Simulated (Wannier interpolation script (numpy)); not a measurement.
# Anomalous Hall conductivity of Ni as the cell is strained

Nickel (Ni) in the cubic space group Fm3̄m, a = 3.524 Å. PBE with spin–orbit coupling in Quantum ESPRESSO, Wannier interpolation from 7 × 7 × 7 to 154 × 154 × 154 k-points, with Fermi occupations at 100 K. Counted along the magnetisation. The other runs scale all edges of this cell.

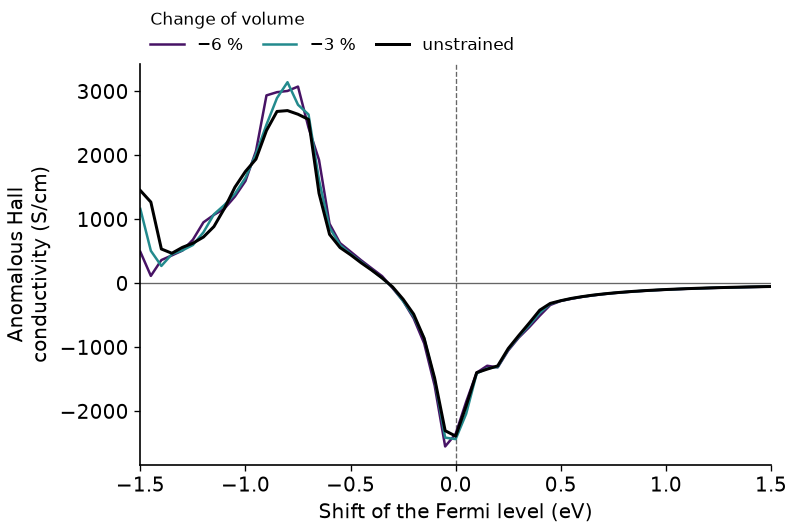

| change of volume | cell volume (Å³) | spin moment (μB a cell) | anomalous Hall conductivity at the Fermi level (S/cm) |
| --- | --- | --- | --- |
| −6 % | 10.28 | 0.65 | −2350 |
| −3 % | 10.61 | 0.66 | −2440 |
| unstrained | 10.94 | 0.67 | −2390 |

At the Fermi level the anomalous Hall conductivity stays within −2440 to −2350 S/cm over the series. Each curve has its own Fermi level as zero. The sums over the strained cells run over 154 × 154 × 154 or 161 × 161 × 161 points. This is the intrinsic part alone; skew scattering and side jump are left out.

Values given without a source come from calculations.

Wall times in the study that this comes from, which may hold more runs than are used here (PBE, spin-orbit, Ni, 1 atom, cutoff 1129.3 eV), on shared hosts:

| program | run | k-mesh | hardware | runs | wall time |
| --- | --- | --- | --- | --- | --- |
| Quantum ESPRESSO's pw.x | SCF | 10×10×10 | 4 MPI ranks of Arm Neoverse V1 | 3 | 26 to 31 s each |
| Quantum ESPRESSO's pw.x | states at fixed density | 7×7×7 | 4 MPI ranks of Arm Neoverse V1 | 3 | 90 to 94 s each |
| Wannier interpolation script | sums over meshes up to 154×154×154 | 7×7×7 | 4 threads of Arm Neoverse V1 | 2 | 1.7 to 1.8 min each |
| Wannier interpolation script | sums over meshes up to 161×161×161 | 7×7×7 | 4 threads of Arm Neoverse V1 | 1 | 1.8 min |

Each time is that of one step. Some steps read the files of earlier runs, which need not all be listed here.
